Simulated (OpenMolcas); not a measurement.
# Cr²⁺ among point charges: CASSCF levels and susceptibility

Aim: the splitting of the states of Cr²⁺ in the field of 4 point charges, its lowest levels with spin-orbit coupling and its magnetic susceptibility.

Method: state-averaged CASSCF, spin-orbit coupling by RASSI with atomic mean-field integrals. Code: OpenMolcas 26.06.

1 further run of the same task is left out (it didn't finish).

## (1) The system

| Item | Value |
| --- | --- |
| Species | Cr²⁺ (chromium, Z = 24, 22 electrons) |
| Basis | ANO-RCC-VTZP [6s5p3d2f1g], 59 functions |
| Scalar Hamiltonian | DKH2, point nucleus |
| Inactive shells | 1s 2s 2p 3s 3p |
| Active space | 4 electrons in 5 orbitals (3d) |
| Some configurations of this space | 3d4 |
| Orbitals | optimised for each spin and parity, averaged over all roots |

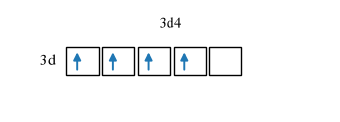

Occupation of the outer shells (arrows by Hund's rule).

The ion sits among 4 point charges of -3 e arranged as a square (D4h), 1.94 Å from the ion. The active orbitals were held to one l.

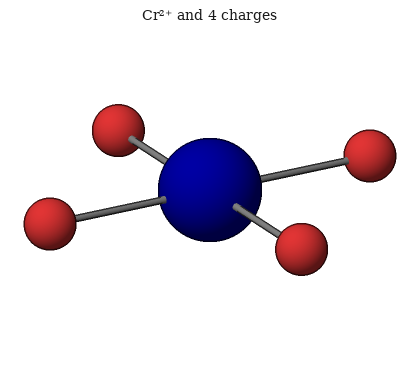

The ion and the point charges (red).

The work runs as a chain of OpenMolcas steps in one folder; each step below is one input file. Labels, J, g values, rates, χT and fits are worked out afterwards by a script from the matrices that RASSI stores. The input lists half of the charges; inversion (Group=XYZ) makes the rest.

## (2) GATEWAY and SEWARD: basis and integrals

Contents of a.inp:

```
&GATEWAY
Coord
1

Cr 0.0 0.0 0.0
Basis=ANO-RCC-VTZP
Group=XYZ
NoMove
AngMom=0.0 0.0 0.0
AMFI
XField
2 Angstrom 0
1.940000 0.000000 0.000000 -3.000000
0.000000 1.940000 0.000000 -3.000000
&SEWARD
```

Launch:

```bash
$ OMP_NUM_THREADS=1 MOLCAS_MEM=1689 MOLCAS_PROJECT=a pymolcas a.inp > a.log
```

What it wrote:

```text
Basis set label: CR.ANO-RCC...6S5P3D2F1G.

      Electronic valence basis set:
      ------------------
      Associated Effective Charge  24.000000 au
      Associated Actual Charge     24.000000 au
      Nuclear Model: Point charge

      Shell  nPrim  nBasis  Cartesian Spherical Contaminant
         s      21       6        X
         p      15       5        X
         d      10       3                 X
         f       6       2                 X
         g       4       1                 X
                  Relativistic Douglas-Kroll-Hess integrals:
                    - DKH order of Hamiltonian: 2
                    - DKH order of Properties : 0
                  Atomic mean-field integrals
```

## (3) CASSCF: quintets of even parity, 5 roots

Contents of a.inp:

```
&RASSCF
FileOrb=start.orb
Symmetry=1
Spin=5
nActEl=4 0 0
Inactive=3 6
Ras2=5 0
CIRoot=5 5 1
SDav=5
CIMx=300
Iter=120 100
PrWF=0.3
OrbListing=Nothing
MaxOrb=0
SupSym
1
15 4 5 6 7 8 12 13 14 15 16 17 18 19 20 21
0
>>> COPY $Project.JobIph JOB001
```

start.orb holds the contracted functions of the basis, ordered by shell, or the orbitals of the step before.

What it wrote:

```text
Wave function specifications:
      -----------------------------

      Number of closed shell electrons          18
      Number of electrons in active shells       4
      Max number of holes in RAS1 space          0
      Max nr of electrons in RAS3 space          0
      Number of inactive orbitals                9
      Number of active orbitals                  5
      Number of secondary orbitals              45
      Spin quantum number                      2.0
      State symmetry                             1
Orbital specifications:
      -----------------------

      Symmetry species                           1   2
                                                ag  au
      Frozen orbitals                            0   0
      Inactive orbitals                          3   6
      Active orbitals                            5   0
      RAS1 orbitals                              0   0
      RAS2 orbitals                              5   0
      RAS3 orbitals                              0   0
      Secondary orbitals                        22  23
      Deleted orbitals                           0   0
      Number of basis functions                 30  29
      Number of CSFs                             5
      Number of root(s) required                 5
      Iter CI   SX   CI       RASSCF       Energy    max ROT     max BLB   max BLB  Level Ln srch  Step   QN
          iter iter root      energy       change     param      element    value   shift minimum  type update
 Nr of preliminary CI iterations:   1
      Total energies have been shifted. Add                -1000.00 au
        1   1   15    0   -55.36057477    0.00E+00   2.43E-01*   8  16 1  2.47E-01*  0.00   0.00    SX    NO
        2   1   18    0   -55.43270198   -7.21E-02* -2.18E-01*   6  12 2  1.72E-01*  0.00   0.00    SX    NO
        3   1   15    0   -55.40733422    2.54E-02* -1.95E-01*   4  10 2 -1.67E-01*  0.00   0.00    SX    NO
        4   1   18    0   -55.43130149   -2.40E-02* -1.88E-01*   6  12 2  1.68E-01*  0.00   0.00    SX    NO
        5   1   15    0   -55.40763739    2.37E-02* -5.81E-02    6  12 2 -1.69E-01*  0.00   0.43    LS   YES
        6   1   15    0   -55.44592323   -3.83E-02*  8.11E-02    6  12 2 -6.19E-02*  0.00   1.85    SX   YES
        7   1   16    0   -55.45570469   -9.78E-03* -1.85E-02    6  12 2  4.18E-02*  0.00   0.75    QN   YES
        8   1   14    0   -55.45705545   -1.35E-03*  6.46E-03    5  13 1  3.59E-03*  0.00   0.89    QN   YES
        9   1   12    0   -55.45712043   -6.50E-05*  7.57E-04    5  18 1 -9.86E-04*  0.00   1.09    QN   YES
       10   1   10    0   -55.45712274   -2.30E-06*  9.17E-05    6  12 2  1.95E-04*  0.00   0.98    QN   YES
       11   1    8    0   -55.45712277   -3.04E-08*  1.84E-05    3  10 1  1.92E-05   0.00   1.06    QN   YES
       12   1    5    0   -55.45712277   -4.95E-10   5.27E-06    4  17 1 -4.35E-06   0.00   0.83    QN   YES
      Convergence after 12 iterations
       13   1    5    0   -55.45712277   -3.50E-11   5.27E-06    4  10 2 -3.37E-07   0.00   0.83    QN   YES
      Natural orbitals and occupation numbers for root  1
      sym 1:  -0.000000   1.000000   1.000000   1.000000   1.000000
      Natural orbitals and occupation numbers for root  2
      sym 1:  -0.000000   1.000000   1.000000   1.000000   1.000000
      Natural orbitals and occupation numbers for root  3
      sym 1:   1.000000   1.000000   1.000000  -0.000000   1.000000
::    RASSCF root number  1 Total energy:  -1055.53696057
::    RASSCF root number  2 Total energy:  -1055.50251183
::    RASSCF root number  3 Total energy:  -1055.41721035
::    RASSCF root number  4 Total energy:  -1055.41721035
::    RASSCF root number  5 Total energy:  -1055.41172073
```

## (4) CASSCF: triplets of even parity, 45 roots

Contents of a.inp:

```
&RASSCF
FileOrb=start.orb
Symmetry=1
Spin=3
nActEl=4 0 0
Inactive=3 6
Ras2=5 0
CIRoot=45 45 1
SDav=45
CIMx=300
Iter=120 100
PrWF=0.3
OrbListing=Nothing
MaxOrb=0
SupSym
1
15 4 5 6 7 8 12 13 14 15 16 17 18 19 20 21
0
>>> COPY $Project.JobIph JOB002
```

What it wrote:

```text
Wave function specifications:
      -----------------------------

      Number of closed shell electrons          18
      Number of electrons in active shells       4
      Max number of holes in RAS1 space          0
      Max nr of electrons in RAS3 space          0
      Number of inactive orbitals                9
      Number of active orbitals                  5
      Number of secondary orbitals              45
      Spin quantum number                      1.0
      State symmetry                             1
Orbital specifications:
      -----------------------

      Symmetry species                           1   2
                                                ag  au
      Frozen orbitals                            0   0
      Inactive orbitals                          3   6
      Active orbitals                            5   0
      RAS1 orbitals                              0   0
      RAS2 orbitals                              5   0
      RAS3 orbitals                              0   0
      Secondary orbitals                        22  23
      Deleted orbitals                           0   0
      Number of basis functions                 30  29
      Number of CSFs                            45
      Number of root(s) required                45
      Iter CI   SX   CI       RASSCF       Energy    max ROT     max BLB   max BLB  Level Ln srch  Step   QN
          iter iter root      energy       change     param      element    value   shift minimum  type update
 Nr of preliminary CI iterations:   1
      Total energies have been shifted. Add                -1000.00 au
        1   1   16    0   -55.32298913    0.00E+00   5.43E-02    6  14 1 -1.74E-02*  0.00   0.00    SX    NO
        2   1   17    0   -55.32234616    6.43E-04*  6.18E-02    4  12 2 -3.93E-02*  0.00   0.00    SX    NO
        3   1   19    0   -55.32152479    8.21E-04*  8.28E-02    4  12 2  4.68E-02*  0.00   0.00    SX    NO
        4   1   17    0   -55.31780478    3.72E-03*  9.81E-02    4  12 2 -6.37E-02*  0.00   0.00    SX    NO
        5   1   19    0   -55.31687438    9.30E-04*  6.68E-02    4  12 2  7.72E-02*  0.00   0.48    SX   YES
        6   1   17    0   -55.32417422   -7.30E-03* -1.34E-02    4  12 2 -1.34E-02*  0.00   0.79    QN   YES
        7   1   15    0   -55.32479371   -6.19E-04*  5.79E-03    6  10 2 -4.11E-03*  0.00   1.40    QN   YES
        8   1   12    0   -55.32484992   -5.62E-05*  3.26E-04    4  12 2  5.32E-04*  0.00   0.93    QN   YES
        9   1    8    0   -55.32485024   -3.19E-07* -1.88E-05    5  18 1 -2.14E-05   0.00   0.99    QN   YES
       10   1    6    0   -55.32485024   -1.76E-09  -5.82E-06    4  12 2  7.04E-06   0.00   1.06    QN   YES
      Convergence after 10 iterations
       11   1    6    0   -55.32485024   -7.21E-11  -5.82E-06    6  19 1 -4.73E-07   0.00   1.06    QN   YES
      Natural orbitals and occupation numbers for root  1
      sym 1:   0.107452   0.959251   0.061390   1.857358   1.014550
      Natural orbitals and occupation numbers for root  2
      sym 1:   0.107452   1.857358   0.959251   1.014550   0.061390
      Natural orbitals and occupation numbers for root  3
      sym 1:   0.048539   1.447231   0.526959   0.988635   0.988635
::    RASSCF root number  1 Total energy:  -1055.46128911
::    RASSCF root number  2 Total energy:  -1055.46128911
::    RASSCF root number  3 Total energy:  -1055.45064298
::    RASSCF root number  4 Total energy:  -1055.44464189
::    RASSCF root number  5 Total energy:  -1055.43819064
::    RASSCF root number  6 Total energy:  -1055.43819064
::    RASSCF root number  7 Total energy:  -1055.43675007
::    RASSCF root number  8 Total energy:  -1055.43417940
::    RASSCF root number  9 Total energy:  -1055.41555371
::    RASSCF root number 10 Total energy:  -1055.41334464
::    RASSCF root number 11 Total energy:  -1055.41302853
::    RASSCF root number 12 Total energy:  -1055.41302853
::    RASSCF root number 13 Total energy:  -1055.40432931
::    RASSCF root number 14 Total energy:  -1055.40432931
::    RASSCF root number 15 Total energy:  -1055.40403608
::    RASSCF root number 16 Total energy:  -1055.40280416
::    RASSCF root number 17 Total energy:  -1055.39505782
::    RASSCF root number 18 Total energy:  -1055.37967507
::    RASSCF root number 19 Total energy:  -1055.37967507
::    RASSCF root number 20 Total energy:  -1055.36593747
::    RASSCF root number 21 Total energy:  -1055.36581469
::    RASSCF root number 22 Total energy:  -1055.34702244
::    RASSCF root number 23 Total energy:  -1055.34702243
::    RASSCF root number 24 Total energy:  -1055.33812606
::    RASSCF root number 25 Total energy:  -1055.31591975
::    RASSCF root number 26 Total energy:  -1055.31591975
::    RASSCF root number 27 Total energy:  -1055.31527465
::    RASSCF root number 28 Total energy:  -1055.31256060
::    RASSCF root number 29 Total energy:  -1055.30374626
::    RASSCF root number 30 Total energy:  -1055.30374626
```

## (5) CASSCF: singlets of even parity, 50 roots

Contents of a.inp:

```
&RASSCF
FileOrb=start.orb
Symmetry=1
Spin=1
nActEl=4 0 0
Inactive=3 6
Ras2=5 0
CIRoot=50 50 1
SDav=50
CIMx=300
Iter=120 100
PrWF=0.3
OrbListing=Nothing
MaxOrb=0
SupSym
1
15 4 5 6 7 8 12 13 14 15 16 17 18 19 20 21
0
>>> COPY $Project.JobIph JOB003
```

Launch:

```bash
$ OMP_NUM_THREADS=1 MOLCAS_MEM=1689 MOLCAS_PROJECT=a pymolcas a.inp > a.log
```

What it wrote:

```text
Wave function specifications:
      -----------------------------

      Number of closed shell electrons          18
      Number of electrons in active shells       4
      Max number of holes in RAS1 space          0
      Max nr of electrons in RAS3 space          0
      Number of inactive orbitals                9
      Number of active orbitals                  5
      Number of secondary orbitals              45
      Spin quantum number                      0.0
      State symmetry                             1
Orbital specifications:
      -----------------------

      Symmetry species                           1   2
                                                ag  au
      Frozen orbitals                            0   0
      Inactive orbitals                          3   6
      Active orbitals                            5   0
      RAS1 orbitals                              0   0
      RAS2 orbitals                              5   0
      RAS3 orbitals                              0   0
      Secondary orbitals                        22  23
      Deleted orbitals                           0   0
      Number of basis functions                 30  29
      Number of CSFs                            50
      Number of root(s) required                50
      Iter CI   SX   CI       RASSCF       Energy    max ROT     max BLB   max BLB  Level Ln srch  Step   QN
          iter iter root      energy       change     param      element    value   shift minimum  type update
 Nr of preliminary CI iterations:   1
      Total energies have been shifted. Add                -1000.00 au
        1   1   13    0   -55.25964278    0.00E+00   1.55E-02    5  14 1 -5.86E-03*  0.00   0.00    SX    NO
        2   1   15    0   -55.25952142    1.21E-04*  1.83E-02    4  12 2 -1.93E-02*  0.00   0.00    SX    NO
        3   1   16    0   -55.25916725    3.54E-04* -2.52E-02    4  12 2  2.40E-02*  0.00   0.00    SX    NO
        4   1   16    0   -55.25819412    9.73E-04*  3.23E-02    4  12 2 -3.35E-02*  0.00   0.00    SX    NO
        5   1   18    0   -55.25727531    9.19E-04*  2.58E-02    4  12 2  4.35E-02*  0.00   0.45    SX   YES
        6   1   15    0   -55.25958754   -2.31E-03* -6.58E-03    4  12 2 -1.57E-02*  0.00   0.70    QN   YES
        7   1   14    0   -55.26008517   -4.98E-04*  1.96E-03    4  12 2 -2.41E-03*  0.00   1.24    QN   YES
        8   1   11    0   -55.26010468   -1.95E-05* -1.54E-04    4  12 2  1.07E-04*  0.00   0.93    QN   YES
        9   1    8    0   -55.26010481   -1.29E-07*  1.17E-05    4  12 2  4.28E-05   0.00   0.94    QN   YES
       10   1    5    0   -55.26010482   -1.83E-09  -2.77E-06    1  12 2  3.19E-06   0.00   0.94    QN   YES
      Convergence after 10 iterations
       11   1    5    0   -55.26010482   -4.16E-11  -2.77E-06    4   9 2 -5.53E-07   0.00   0.94    QN   YES
      Natural orbitals and occupation numbers for root  1
      sym 1:   0.091490   0.120044   1.866717   0.055033   1.866717
      Natural orbitals and occupation numbers for root  2
      sym 1:   0.077539   1.018286   0.970197   0.068199   1.865779
      Natural orbitals and occupation numbers for root  3
      sym 1:   0.077539   1.865779   0.068199   0.970197   1.018286
::    RASSCF root number  1 Total energy:  -1055.43696807
::    RASSCF root number  2 Total energy:  -1055.42767099
::    RASSCF root number  3 Total energy:  -1055.42767099
::    RASSCF root number  4 Total energy:  -1055.41137444
::    RASSCF root number  5 Total energy:  -1055.40593220
::    RASSCF root number  6 Total energy:  -1055.40443168
::    RASSCF root number  7 Total energy:  -1055.38816295
::    RASSCF root number  8 Total energy:  -1055.38816295
::    RASSCF root number  9 Total energy:  -1055.38463149
::    RASSCF root number 10 Total energy:  -1055.37798032
::    RASSCF root number 11 Total energy:  -1055.37256601
::    RASSCF root number 12 Total energy:  -1055.36905040
::    RASSCF root number 13 Total energy:  -1055.36905040
::    RASSCF root number 14 Total energy:  -1055.36897763
::    RASSCF root number 15 Total energy:  -1055.33638939
::    RASSCF root number 16 Total energy:  -1055.33638939
::    RASSCF root number 17 Total energy:  -1055.33391047
::    RASSCF root number 18 Total energy:  -1055.32303701
::    RASSCF root number 19 Total energy:  -1055.31992797
::    RASSCF root number 20 Total energy:  -1055.31960701
::    RASSCF root number 21 Total energy:  -1055.31960701
::    RASSCF root number 22 Total energy:  -1055.30921776
::    RASSCF root number 23 Total energy:  -1055.29952589
::    RASSCF root number 24 Total energy:  -1055.29952589
::    RASSCF root number 25 Total energy:  -1055.29852804
::    RASSCF root number 26 Total energy:  -1055.28895232
::    RASSCF root number 27 Total energy:  -1055.28753499
::    RASSCF root number 28 Total energy:  -1055.28532064
::    RASSCF root number 29 Total energy:  -1055.26000107
::    RASSCF root number 30 Total energy:  -1055.26000107
```

(Continued in part 2 of 2.)

Cost: the OpenMolcas run behind this took 22 s of wall time on one thread of Arm Neoverse V2. The host was shared with other jobs.
